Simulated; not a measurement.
# Ti₈Si₈B: geometry relaxation (part 1 of 2)

System: Ti₈Si₈B (defect cell, 17 atoms in the cell).
Method: DFT PBE, scalar-relativistic, plane waves, PAW, no spin polarisation.

The structure derives from a Materials Project entry. It belongs to a series of runs on one base structure; here: B interstitial, charge +0, atoms relaxed. Figures and captions count atoms from 1; the log counts them from 0 in places.

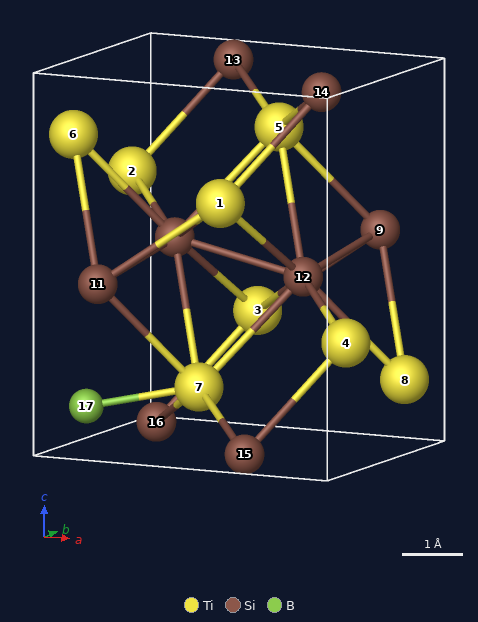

Fig. 1: The starting structure (ball-and-stick view of the cell of the calculation, seen slightly off an axis; atoms are numbered from 1 in the order of the input). An atom can appear more than once, as a periodic image.

The input:
```yaml
crystal:
  lattice:
    - [0.0, -3.6496798989, 5.0079451027]
    - [0.0, -3.6496798989, -5.0079451027]
    - [6.5316152255, 0.0, 0.0]
  atoms:
    - { symbol: Ti, position: [0.5605615047, 0.1894384953, 0.6761375939] }
    - { symbol: Ti, position: [0.0605615047, 0.6894384953, 0.6761375939] }
    - { symbol: Ti, position: [0.4394384953, 0.8105615047, 0.3238624061] }
    - { symbol: Ti, position: [0.9394384953, 0.3105615047, 0.3238624061] }
    - { symbol: Ti, position: [0.5605615047, 0.6894384953, 0.8238624061] }
    - { symbol: Ti, position: [0.0605615047, 0.1894384953, 0.8238624061] }
    - { symbol: Ti, position: [0.4394384953, 0.3105615047, 0.1761375939] }
    - { symbol: Ti, position: [0.9394384953, 0.8105615047, 0.1761375939] }
    - { symbol: Si, position: [0.8020951001, 0.9479048999, 0.5441529982] }
    - { symbol: Si, position: [0.3020951001, 0.4479048999, 0.5441529982] }
    - { symbol: Si, position: [0.1979048999, 0.0520951001, 0.4558470018] }
    - { symbol: Si, position: [0.6979048999, 0.5520951001, 0.4558470018] }
    - { symbol: Si, position: [0.3020951001, 0.9479048999, 0.9558470018] }
    - { symbol: Si, position: [0.8020951001, 0.4479048999, 0.9558470018] }
    - { symbol: Si, position: [0.6979048999, 0.0520951001, 0.0441529982] }
    - { symbol: Si, position: [0.1979048999, 0.5520951001, 0.0441529982] }
    - { symbol: B, position: [0.1213392866, 0.1468695317, 0.1225367605] }
basis:
  ecutwfc: 420
  xc_grid: 2
kpoints:
  mp_grid: { grid: [4, 4, 4], shift: [0.5, 0.5, 0.5] }
hamiltonian:
  xc: pbe
scf:
  occupations: { method: gaussian, width: 0.1 }
output:
  forces: true
  stress: false
  eigenvalues: true
relax:
  adjacent_minimum: "off"
  f_tol: 0.02
  max_steps: 60
```

Launch command:
```bash
dft run input.yaml --threads 4 --pin off --max-ram 10240MiB --backend cpu --events-out ev --progress --plain --runs-dir out
```

The program's output:
```
Engine: dft, aarch64-unknown-linux-gnu
Pseudopotentials: kind: paw
Pseudopotential: Ti, paw, valence charge 12, recommended cutoff 420 eV (normal), Ti.paw
Pseudopotential: Si, paw, valence charge 4, recommended cutoff 420 eV (normal), Si.paw
Pseudopotential: B, paw, valence charge 3, recommended cutoff 420 eV (normal), B.paw
Functional definition: PBE
  parameter kappa = 0.804
  parameter beta = 0.06672455060314922
  exchange = pbe_x(kappa = kappa, mu = beta*pi^2/3)
  correlation = pbe_c(beta = beta)
Crystal: 17 atoms, lattice volume = 238.762 Å³
Basis set: ecut = 420 eV, 4649 PW (Γ), exchange–correlation on 90×90×90 points (8 copies of the dense FFT grid, shifted against one another)
Bands: 83, of which v1, the nominal top of the filled ones, is band 66 counted from 1 (65 counted from 0)
Symmetry: 1 space group operations
Space group: P1 (ITA 1), of the structure as read, at distance tolerance 6.2e-5 Å
k-points: 32 of 64 (time reversal used)
Non-local potential: Ti, projectors of the file, l = 0: 3, l = 1: 2, l = 2: 3, l = 3: 1
Non-local potential: Si, projectors of the file, l = 0: 2, l = 1: 2, l = 2: 2
Non-local potential: B, projectors of the file, l = 0: 2, l = 1: 2, l = 2: 1
PAW form: soft (Blöchl's): semilocal exchange-correlation on the pseudo side does not see the compensation charge
PAW one-centre angular grid: Ti, 590 points (default); XC on 64 Gauss nodes
PAW one-centre angular grid: Si, 110 points (default); XC on 64 Gauss nodes
PAW one-centre angular grid: B, 110 points (default); XC on 64 Gauss nodes
Initial density: superposition of atomic densities (neutral atoms: chi_scale 0, normalization atom), corrected by the library's trained network
Initial wavefunctions: pseudopotential atomic-orbital guess
Functional: x = pbe(κ = 0.804, μ = 0.2195149727645171), c = pbe(β = 0.06672455060314922)
SCF iter   1: F=—  HF=-25249.746411 eV  |F-HF|=—  |Δ(HF+E_count)|=         —  Δρ=5.50e-3  dr2=1.13e-1  ethr=1.77e-3  ⟨swp⟩=6.6  Hψ=11397  notcnv=0
preconditioner: auto → Kerker (q_TF=auto, 2.469 Å⁻¹)  [metal: Δε(μ)=0.015 eV  Ē_g=5.583 eV  σ=0.100 eV  W_gap=0.08  n_scr=64 (ndim 8)  ℏωp=19.7 eV  f_vac=0.000  D(μ)=9.49/eV (n_scr^D=74)]
SCF iter   2: F=—  HF=-25249.732929 eV  |F-HF|=—  |Δ(HF+E_count)|=   1.35e-2  Δρ=2.78e-3  dr2=3.30e-2  ethr=8.65e-5  ⟨swp⟩=2.0  Hψ=3357  notcnv=0
SCF iter   3: F=—  HF=-25249.728473 eV  |F-HF|=—  |Δ(HF+E_count)|=   4.46e-3  Δρ=9.24e-4  dr2=3.60e-3  ethr=2.52e-5  ⟨swp⟩=2.1  Hψ=2980  notcnv=0
SCF iter   4: F=—  HF=-25249.727719 eV  |F-HF|=—  |Δ(HF+E_count)|=   7.55e-4  Δρ=2.53e-4  dr2=2.14e-4  ethr=2.75e-6  ⟨swp⟩=2.0  Hψ=3319  notcnv=0
SCF iter   5: F=—  HF=-25249.727673 eV  |F-HF|=—  |Δ(HF+E_count)|=   4.56e-5  Δρ=6.51e-5  dr2=1.36e-5  ethr=1.63e-7  ⟨swp⟩=2.0  Hψ=3501  notcnv=0
SCF iter   6: F=-25249.727670 eV  HF=-25249.727671 eV  |F-HF|=3.57e-7  |Δ(HF+E_count)|=   2.53e-6  Δρ=1.74e-5  dr2=8.96e-7  ethr=7.63e-9  ⟨swp⟩=10.8  Hψ=11353  notcnv=0
SCF 1 converged in 6 iterations: F = -25249.727670 eV  dr2 = 8.96e-7
  greatest PAW one-centre occupation: 0.999 electrons in one spin orbital (limit 2), on the Ti atom at site 0 (counted from 0), in its partial waves of l = 0
relax step   1: F+E_penalty+E_count = -25249.72767020 eV  Δ(F+E_penalty+E_count) = +0.000e0 eV  max|allowed force component| = 2.970e0 eV/Å  Δτ_max = 0.0000 Å  (6 SCF iters, dr2 threshold 1.00e-5 eV, accepted)
Initial density: handed on by an earlier stage of this run
Initial wavefunctions: those handed on with the density
iter 1 solved again at ethr=9.18e-4 eV; its pass at ethr=3.10e-3 eV (dr2=1.20e0 eV) is discarded
SCF iter   1: F=—  HF=-25250.501839 eV  |F-HF|=—  |Δ(HF+E_count)|=         —  Δρ=1.25e-2  dr2=1.19e0  ethr=9.18e-4  ⟨swp⟩=1.0  Hψ=8278  notcnv=0  defer=297
preconditioner: auto → Kerker (q_TF=auto, 2.469 Å⁻¹)  [metal: Δε(μ)=0.027 eV  Ē_g=5.596 eV  σ=0.100 eV  W_gap=0.15  n_scr=64 (ndim 8)  ℏωp=19.7 eV  f_vac=0.000  D(μ)=7.56/eV (n_scr^D=64)]
SCF iter   2: F=—  HF=-25250.386849 eV  |F-HF|=—  |Δ(HF+E_count)|=   1.15e-1  Δρ=6.71e-3  dr2=3.87e-1  ethr=9.08e-4  ⟨swp⟩=1.2  Hψ=2366  notcnv=0  defer=297
SCF iter   3: F=—  HF=-25250.329534 eV  |F-HF|=—  |Δ(HF+E_count)|=   5.73e-2  Δρ=8.76e-4  dr2=4.10e-3  ethr=2.96e-4  ⟨swp⟩=2.0  Hψ=3400  notcnv=0  defer=297
SCF iter   4: F=—  HF=-25250.328656 eV  |F-HF|=—  |Δ(HF+E_count)|=   8.77e-4  Δρ=3.24e-4  dr2=3.52e-4  ethr=3.13e-6  ⟨swp⟩=2.0  Hψ=3816  notcnv=0  defer=297
SCF iter   5: F=—  HF=-25250.328580 eV  |F-HF|=—  |Δ(HF+E_count)|=   7.64e-5  Δρ=1.20e-4  dr2=4.54e-5  ethr=2.69e-7  ⟨swp⟩=2.7  Hψ=4569  notcnv=0  defer=297
SCF iter   6: F=-25250.328568 eV  HF=-25250.328570 eV  |F-HF|=1.50e-6  |Δ(HF+E_count)|=   1.01e-5  Δρ=2.95e-5  dr2=2.71e-6  ethr=3.47e-8  ⟨swp⟩=12.5  Hψ=11998  notcnv=0
SCF 2 converged in 6 iterations: F = -25250.328568 eV  dr2 = 2.71e-6
relax step   2: F+E_penalty+E_count = -25250.32856846 eV  Δ(F+E_penalty+E_count) = -6.009e-1 eV  max|allowed force component| = 1.591e0 eV/Å  Δτ_max = 0.1067 Å  (6 SCF iters, dr2 threshold 1.00e-4 eV, accepted)
iter 1 solved again at ethr=9.16e-4 eV; its pass at ethr=3.10e-3 eV (dr2=1.20e0 eV) is discarded
SCF iter   1: F=—  HF=-25250.816835 eV  |F-HF|=—  |Δ(HF+E_count)|=         —  Δρ=1.42e-2  dr2=1.21e0  ethr=9.16e-4  ⟨swp⟩=1.1  Hψ=9769  notcnv=0  defer=228
preconditioner: auto → Kerker (q_TF=auto, 2.469 Å⁻¹)  [metal: Δε(μ)=0.005 eV  Ē_g=5.571 eV  σ=0.100 eV  W_gap=0.03  n_scr=64 (ndim 8)  ℏωp=19.7 eV  f_vac=0.000  D(μ)=8.58/eV (n_scr^D=66)]
SCF iter   2: F=—  HF=-25250.675388 eV  |F-HF|=—  |Δ(HF+E_count)|=   1.41e-1  Δρ=7.87e-3  dr2=4.32e-1  ethr=9.16e-4  ⟨swp⟩=1.6  Hψ=2399  notcnv=0  defer=228
SCF iter   3: F=—  HF=-25250.594608 eV  |F-HF|=—  |Δ(HF+E_count)|=   8.08e-2  Δρ=1.06e-3  dr2=5.55e-3  ethr=3.30e-4  ⟨swp⟩=2.0  Hψ=3535  notcnv=0  defer=228
SCF iter   4: F=—  HF=-25250.593317 eV  |F-HF|=—  |Δ(HF+E_count)|=   1.29e-3  Δρ=3.33e-4  dr2=3.71e-4  ethr=4.24e-6  ⟨swp⟩=2.0  Hψ=3718  notcnv=0  defer=288
SCF iter   5: F=—  HF=-25250.593237 eV  |F-HF|=—  |Δ(HF+E_count)|=   8.06e-5  Δρ=1.33e-4  dr2=4.97e-5  ethr=2.83e-7  ⟨swp⟩=2.1  Hψ=3738  notcnv=0  defer=288
SCF iter   6: F=-25250.593223 eV  HF=-25250.593225 eV  |F-HF|=2.70e-6  |Δ(HF+E_count)|=   1.14e-5  Δρ=3.63e-5  dr2=3.84e-6  ethr=3.79e-8  ⟨swp⟩=11.8  Hψ=11896  notcnv=0
SCF 3 converged in 6 iterations: F = -25250.593223 eV  dr2 = 3.84e-6
  greatest PAW one-centre occupation: 0.999 electrons in one spin orbital (limit 2), on the Ti atom at site 7 (counted from 0), in its partial waves of l = 0
relax step   3: F+E_penalty+E_count = -25250.59322270 eV  Δ(F+E_penalty+E_count) = -2.647e-1 eV  max|allowed force component| = 9.782e-1 eV/Å  Δτ_max = 0.1950 Å  (6 SCF iters, dr2 threshold 1.00e-4 eV, accepted)
SCF iter   1: F=—  HF=-25250.825188 eV  |F-HF|=—  |Δ(HF+E_count)|=         —  Δρ=8.26e-3  dr2=3.89e-1  ethr=2.64e-3  ⟨swp⟩=3.8  Hψ=5155  notcnv=0  defer=297
preconditioner: auto → Kerker (q_TF=auto, 2.469 Å⁻¹)  [metal: Δε(μ)=0.023 eV  Ē_g=5.617 eV  σ=0.100 eV  W_gap=0.13  n_scr=64 (ndim 8)  ℏωp=19.7 eV  f_vac=0.000  D(μ)=7.79/eV (n_scr^D=64)]
SCF iter   2: F=—  HF=-25250.773302 eV  |F-HF|=—  |Δ(HF+E_count)|=   5.19e-2  Δρ=4.52e-3  dr2=1.33e-1  ethr=2.97e-4  ⟨swp⟩=1.0  Hψ=3072  notcnv=0  defer=297
SCF iter   3: F=—  HF=-25250.747238 eV  |F-HF|=—  |Δ(HF+E_count)|=   2.61e-2  Δρ=5.81e-4  dr2=1.60e-3  ethr=1.01e-4  ⟨swp⟩=2.0  Hψ=3383  notcnv=0  defer=297
SCF iter   4: F=—  HF=-25250.746857 eV  |F-HF|=—  |Δ(HF+E_count)|=   3.81e-4  Δρ=1.81e-4  dr2=1.68e-4  ethr=1.22e-6  ⟨swp⟩=2.0  Hψ=3440  notcnv=0  defer=299
iter 5 did not close the SCF: its close was put off for the readings that it lacked (scf_convergence_deferred on its scf_iter line)
SCF iter   5: F=-25250.746810 eV  HF=-25250.746822 eV  |F-HF|=1.25e-5  |Δ(HF+E_count)|=   3.41e-5  Δρ=6.48e-5  dr2=1.67e-5  ethr=1.28e-7  ⟨swp⟩=2.0  Hψ=3420  notcnv=0  defer=299
SCF iter   6: F=-25250.746817 eV  HF=-25250.746819 eV  |F-HF|=2.21e-6  |Δ(HF+E_count)|=   3.22e-6  Δρ=2.99e-5  dr2=2.55e-6  ethr=1.27e-8  ⟨swp⟩=9.7  Hψ=11826  notcnv=0
SCF 4 converged in 6 iterations: F = -25250.746817 eV  dr2 = 2.55e-6
  greatest PAW one-centre occupation: 0.999 electrons in one spin orbital (limit 2), on the Ti atom at site 6 (counted from 0), in its partial waves of l = 0
relax step   4: F+E_penalty+E_count = -25250.74681704 eV  Δ(F+E_penalty+E_count) = -1.536e-1 eV  max|allowed force component| = 4.189e-1 eV/Å  Δτ_max = 0.1245 Å  (6 SCF iters, dr2 threshold 1.00e-4 eV, accepted)
iter 1 solved again at ethr=3.11e-4 eV; its pass at ethr=3.10e-3 eV (dr2=4.07e-1 eV) is discarded
SCF iter   1: F=—  HF=-25250.839712 eV  |F-HF|=—  |Δ(HF+E_count)|=         —  Δρ=9.07e-3  dr2=4.22e-1  ethr=3.11e-4  ⟨swp⟩=1.0  Hψ=8406  notcnv=0  defer=287
preconditioner: auto → Kerker (q_TF=auto, 2.469 Å⁻¹)  [metal: Δε(μ)=0.010 eV  Ē_g=5.641 eV  σ=0.100 eV  W_gap=0.06  n_scr=64 (ndim 8)  ℏωp=19.7 eV  f_vac=0.000  D(μ)=6.46/eV (n_scr^D=44)]
SCF iter   2: F=—  HF=-25250.787922 eV  |F-HF|=—  |Δ(HF+E_count)|=   5.18e-2  Δρ=4.96e-3  dr2=1.39e-1  ethr=3.11e-4  ⟨swp⟩=1.0  Hψ=2362  notcnv=0  defer=287
SCF iter   3: F=—  HF=-25250.760901 eV  |F-HF|=—  |Δ(HF+E_count)|=   2.70e-2  Δρ=6.71e-4  dr2=2.75e-3  ethr=1.06e-4  ⟨swp⟩=2.0  Hψ=3393  notcnv=0  defer=287
SCF iter   4: F=—  HF=-25250.760375 eV  |F-HF|=—  |Δ(HF+E_count)|=   5.27e-4  Δρ=2.79e-4  dr2=2.78e-4  ethr=2.10e-6  ⟨swp⟩=2.0  Hψ=3607  notcnv=0  defer=293
iter 5 did not close the SCF: its close was put off for the readings that it lacked (scf_convergence_deferred on its scf_iter line)
SCF iter   5: F=-25250.760305 eV  HF=-25250.760323 eV  |F-HF|=1.77e-5  |Δ(HF+E_count)|=   5.20e-5  Δρ=8.69e-5  dr2=2.75e-5  ethr=2.12e-7  ⟨swp⟩=2.9  Hψ=4499  notcnv=0  defer=293
SCF iter   6: F=-25250.760317 eV  HF=-25250.760318 eV  |F-HF|=8.86e-7  |Δ(HF+E_count)|=   4.65e-6  Δρ=2.00e-5  dr2=1.51e-6  ethr=2.10e-8  ⟨swp⟩=10.9  Hψ=12431  notcnv=0
SCF 5 converged in 6 iterations: F = -25250.760317 eV  dr2 = 1.51e-6
relax step   5: F+E_penalty+E_count = -25250.76031712 eV  Δ(F+E_penalty+E_count) = -1.350e-2 eV  max|allowed force component| = 4.839e-1 eV/Å  Δτ_max = 0.2000 Å  (6 SCF iters, dr2 threshold 3.22e-5 eV, accepted)
SCF iter   1: F=—  HF=-25250.803068 eV  |F-HF|=—  |Δ(HF+E_count)|=         —  Δρ=2.59e-3  dr2=2.51e-2  ethr=4.09e-4  ⟨swp⟩=2.3  Hψ=4679  notcnv=0  defer=291
preconditioner: auto → Kerker (q_TF=auto, 2.469 Å⁻¹)  [metal: Δε(μ)=0.018 eV  Ē_g=5.614 eV  σ=0.100 eV  W_gap=0.10  n_scr=64 (ndim 8)  ℏωp=19.7 eV  f_vac=0.000  D(μ)=6.89/eV (n_scr^D=52)]
SCF iter   2: F=—  HF=-25250.800765 eV  |F-HF|=—  |Δ(HF+E_count)|=   2.30e-3  Δρ=1.40e-3  dr2=7.46e-3  ethr=1.91e-5  ⟨swp⟩=1.0  Hψ=3072  notcnv=0  defer=291
SCF iter   3: F=—  HF=-25250.799642 eV  |F-HF|=—  |Δ(HF+E_count)|=   1.12e-3  Δρ=2.11e-4  dr2=1.58e-4  ethr=5.70e-6  ⟨swp⟩=2.0  Hψ=3025  notcnv=0  defer=291
iter 4 did not close the SCF: its close was put off for the readings that it lacked (scf_convergence_deferred on its scf_iter line)
SCF iter   4: F=-25250.799591 eV  HF=-25250.799608 eV  |F-HF|=1.70e-5  |Δ(HF+E_count)|=   3.39e-5  Δρ=8.23e-5  dr2=2.14e-5  ethr=1.21e-7  ⟨swp⟩=2.0  Hψ=3393  notcnv=0  defer=291
iter 5 did not close the SCF: its close was put off for the readings that it lacked (scf_convergence_deferred on its scf_iter line)
SCF iter   5: F=-25250.799602 eV  HF=-25250.799604 eV  |F-HF|=1.16e-6  |Δ(HF+E_count)|=   4.70e-6  Δρ=2.47e-5  dr2=2.00e-6  ethr=1.63e-8  ⟨swp⟩=3.0  Hψ=5041  notcnv=0  defer=291
SCF iter   6: F=-25250.799603 eV  HF=-25250.799603 eV  |F-HF|=8.18e-8  |Δ(HF+E_count)|=   3.72e-7  Δρ=6.78e-6  dr2=1.54e-7  ethr=1.53e-9  ⟨swp⟩=9.2  Hψ=9395  notcnv=0
SCF 6 converged in 6 iterations: F = -25250.799603 eV  dr2 = 1.54e-7
relax step   6: F+E_penalty+E_count = -25250.79960306 eV  Δ(F+E_penalty+E_count) = -3.929e-2 eV  max|allowed force component| = 7.505e-2 eV/Å  Δτ_max = 0.0366 Å  (6 SCF iters, dr2 threshold 4.29e-5 eV, accepted)
SCF iter   1: F=—  HF=-25250.800924 eV  |F-HF|=—  |Δ(HF+E_count)|=         —  Δρ=5.41e-4  dr2=1.76e-3  ethr=3.24e-6  ⟨swp⟩=2.0  Hψ=4436  notcnv=0
preconditioner: auto → Kerker (q_TF=auto, 2.469 Å⁻¹)  [metal: Δε(μ)=0.014 eV  Ē_g=5.615 eV  σ=0.100 eV  W_gap=0.08  n_scr=64 (ndim 8)  ℏωp=19.7 eV  f_vac=0.000  D(μ)=6.97/eV (n_scr^D=56)]
SCF iter   2: F=—  HF=-25250.800717 eV  |F-HF|=—  |Δ(HF+E_count)|=   2.07e-4  Δρ=2.96e-4  dr2=6.50e-4  ethr=1.34e-6  ⟨swp⟩=1.0  Hψ=3072  notcnv=0
SCF iter   3: F=—  HF=-25250.800589 eV  |F-HF|=—  |Δ(HF+E_count)|=   1.28e-4  Δρ=4.17e-5  dr2=1.45e-5  ethr=4.96e-7  ⟨swp⟩=2.0  Hψ=3253  notcnv=0
SCF iter   4: F=—  HF=-25250.800511 eV  |F-HF|=—  |Δ(HF+E_count)|=   7.84e-5  Δρ=1.47e-5  dr2=8.99e-7  ethr=1.10e-8  ⟨swp⟩=2.0  Hψ=3323  notcnv=0
SCF iter   5: F=—  HF=-25250.800510 eV  |F-HF|=—  |Δ(HF+E_count)|=   1.41e-7  Δρ=5.85e-6  dr2=1.05e-7  ethr=6.86e-10  ⟨swp⟩=2.0  Hψ=3547  notcnv=0
SCF iter   6: F=-25250.800510 eV  HF=-25250.800510 eV  |F-HF|=7.27e-9  |Δ(HF+E_count)|=   2.24e-8  Δρ=1.67e-6  dr2=1.02e-8  ethr=7.63e-11  ⟨swp⟩=9.2  Hψ=9754  notcnv=0
SCF 7 converged in 6 iterations: F = -25250.800510 eV  dr2 = 1.02e-8
relax step   7: F+E_penalty+E_count = -25250.80051034 eV  Δ(F+E_penalty+E_count) = -9.073e-4 eV  max|allowed force component| = 1.769e-2 eV/Å  Δτ_max = 0.0067 Å  (6 SCF iters, accepted)
```

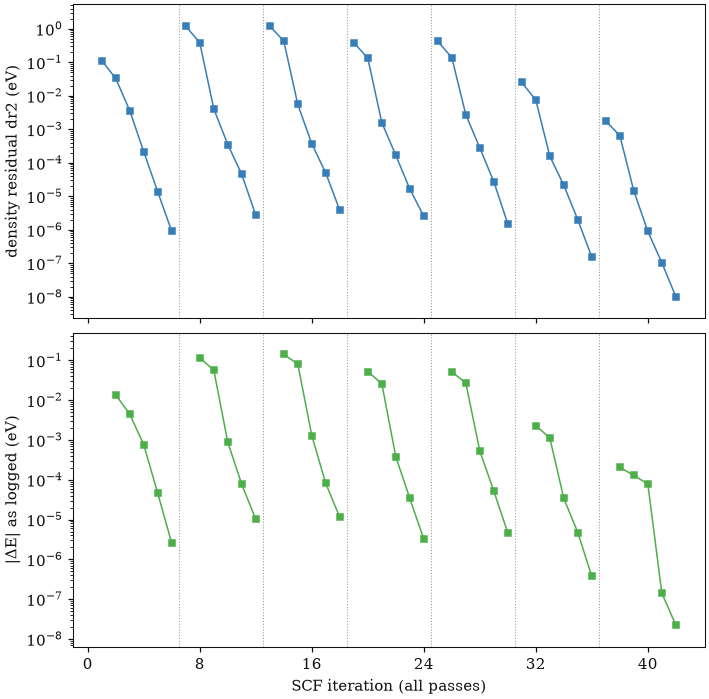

Fig. 2: Convergence of the self-consistent field: density residual dr2 and size of the energy change against the SCF iteration. The dotted lines part the SCF passes of the relaxation: geometry steps, rejected trials and re-solves on a re-selected basis. The 7 passes take 6 iterations each, 42 in all.

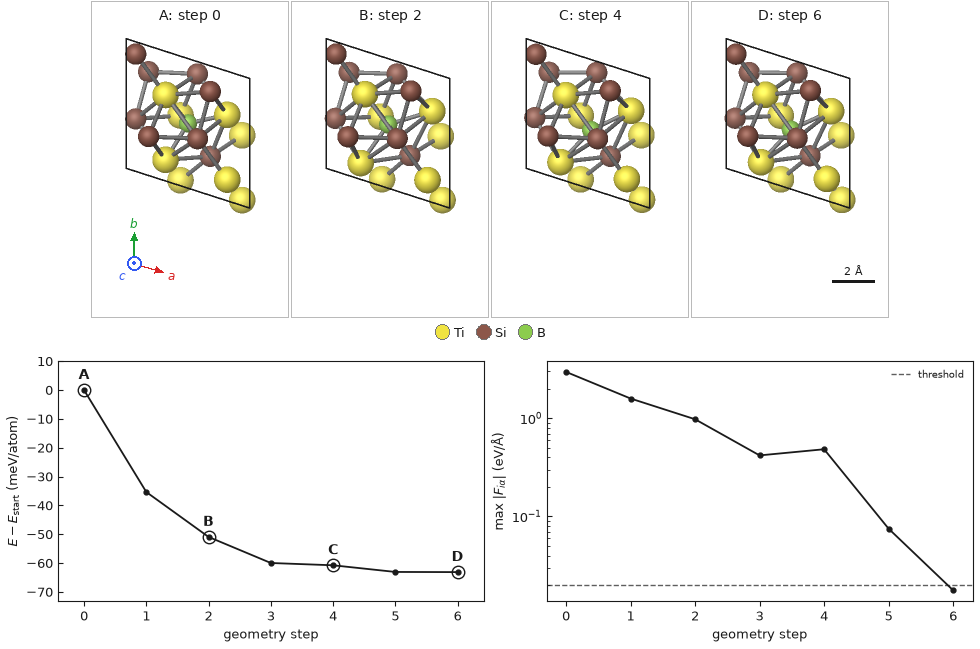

Fig. 3: Frames of the relaxation (ball-and-stick view of the cell of the calculation (origin shifted), along the c axis) above the curves, on which the letters mark them (the first geometry is step 0 here and step 1 in the log).

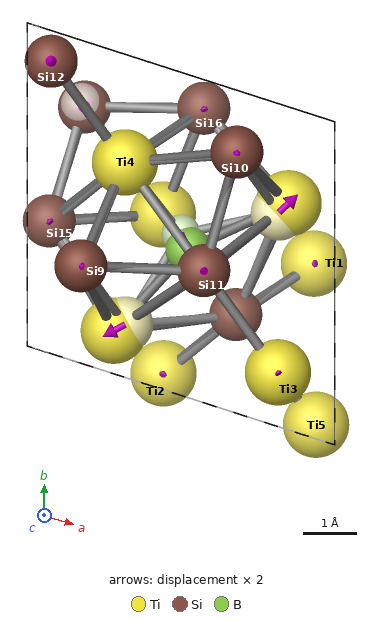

Fig. 4: Start (faint) and end (solid) with the displacements as pink arrows, magnified 2 times (ball-and-stick view of the cell of the calculation (origin shifted), along the c axis). The largest move is that of B17, 0.38 Å. By element the largest moves are B 0.38 Å, Ti 0.25 Å, Si 0.13 Å. The lattice vectors keep their values. Among the contacts that change: Si11–B17 2.341 → 1.997 Å, Ti6–B17 2.019 → 2.311 Å, Ti7–Si13 2.583 → 2.760 Å, Si13–B17 2.192 → 2.016 Å. Among the angles that change: Ti7–B17–Ti8 130.1° → 155.8°, Ti4–B17–Ti6 112.3° → 97.1°, Ti6–B17–Ti7 107.7° → 97.6°. The energy falls by 63.1 meV per atom in 6 geometry steps. The largest force component goes from 3 to 0.018 eV/Å. (Atoms are counted from 1 in the order of the input.)

Cost: the PBE relaxation behind this (17 atoms in its input) took 3 min of wall time on 4 threads of Arm Neoverse V1, with a peak memory of 1.1 GiB. The host was shared, so the time is rough. The program was a development build.
